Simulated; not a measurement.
# Magnetic order in a calculation of KCo₂S₂

KCo₂S₂ (space group I4/mmm, No. 139). Collinear spins, LDA+U. Red arrows stand for moments up, blue ones for moments down; the arrows' direction in space is only a way to draw them. Other atoms are drawn small. Thin lines mark a cell that repeats in the calculation.

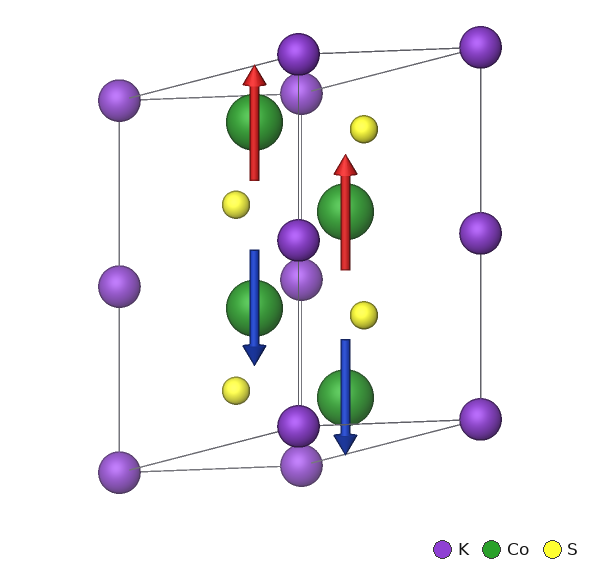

The Co atoms carry 2.02 μB each, as the program attributes them to the atoms. Counted once each, as many moments point up as down, so the order is antiferromagnetic. Seen from any one Co atom, of the 4 Co at 2.60 Å, 2 are parallel and 2 antiparallel; of the 4 Co at 3.67 Å, 2 are parallel and 2 antiparallel; all four Co at 5.19 Å are antiparallel. Whether this order is the lowest in energy takes runs of other orders to tell.

The run (SCF, LDA+U, spin-polarised, KCo2S2, 10 atoms, k-mesh 12×6×12, cutoff 420 eV) took 2.9 min on 4 threads of Intel Xeon Platinum 8488C (Sapphire Rapids), shared host.
